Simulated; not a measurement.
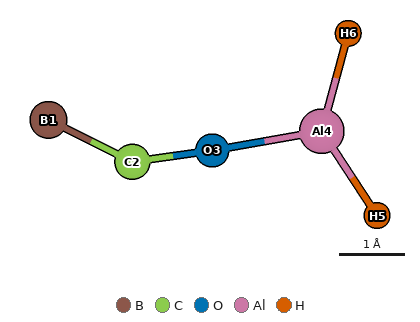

Figure 1. The structure (ball-and-stick view, seen on its broad side; atoms are numbered from 1 in the order of the input). Sticks mark near contacts. Bond lengths as drawn: Al–H 1.57 Å, Al–O 1.72 Å, B–C 1.46 Å and C–O 1.25 Å.

Run report: CH2AlBO, single-point calculation

The run: single-point calculation of CH2AlBO. Method and program: RKS r2SCAN-D4/def2-TZVPP.

The geometry is a minimum found at another level. The geometry comes from this level: PBE0-D4/def2-TZVP.

**The input**
```yaml
crystal:
  periodic: [false, false, false]
  atoms:
    - {symbol: B, position_ang: [1.600515, -2.102123, 1.369242]}
    - {symbol: C, position_ang: [0.808368, -1.475540, 0.320511]}
    - {symbol: O, position_ang: [0.187255, -0.449926, -0.023385]}
    - {symbol: Al, position_ang: [-0.655322, 0.987822, -0.446536]}
    - {symbol: H, position_ang: [-1.325498, 0.925384, -1.862430]}
    - {symbol: H, position_ang: [-0.615318, 2.114383, 0.642608]}
basis:
  gaussian: {orbitals: def2-TZVPP}
hamiltonian: {xc: r2scan, dispersion: d4}
```

Run on 2 threads of Arm Neoverse V2, 23 GiB of memory available, shared host.

Run as:
```bash
dft run in.yaml --threads 2 --pin off --events-out ev --progress --plain --max-ram 4352MiB
```

**What the program printed**
```
Functional definition: r2SCAN
  name "r2SCAN"
  cite "Furness, Kaplan, Ning, Perdew & Sun, J. Phys. Chem. Lett. 11, 8208 (2020) doi:10.1021/acs.jpclett.0c02405"
  cite "Furness, Kaplan, Ning, Perdew & Sun, J. Phys. Chem. Lett. 11, 9248 (2020) doi:10.1021/acs.jpclett.0c03077"
  parent r2scan
  parameter k0 = 0.174
  parameter k1 = 0.065
  parameter a1 = 4.9479
  exchange = r2scan_x(k0 = k0, k1 = k1, a1 = a1)
  correlation = r2scan_c
887 factors; their error is unknown
mean field evaluation 1: about -10369.6373 eV, gradient 7.3e1 eV
mean field evaluation 2: about -10214.5095 eV, gradient 2.2e2 eV
mean field evaluation 4: about -10378.7963 eV, gradient 4.1e1 eV
mean field evaluation 8: about -10382.8651 eV, gradient 6.8e-1 eV
mean field evaluation 16: about -10382.8612 eV, gradient 5.8e-4 eV
mean field evaluation 32: about -10382.0990 eV, gradient 1.1e1 eV
mean field -10382.86122955 eV, -381.5631124298 hartree, gradient 8.6e-6 eV, S^2 0.000000; 4 other end points of the search recorded, 0 dependent functions left out
reference -10382.86124353 eV, -381.5631129436 hartree; 17, 17 occupied and 146, 146 virtual orbitals, 887 factors
Total energy: -10382.88727856 eV, -381.5640697134 hartree
```

**Key numbers**

| quantity | value |
| --- | --- |
| outcome | converged |
| total energy | −10382.8873 eV |
| mean-field energy | −10382.8612 eV |
| dispersion energy | −0.0260 eV |
| SCF solution under orbital rotations | stable |
| wall time | 4.3 s (CPU time 8.1 s) |
| peak memory | 0.19 GiB |
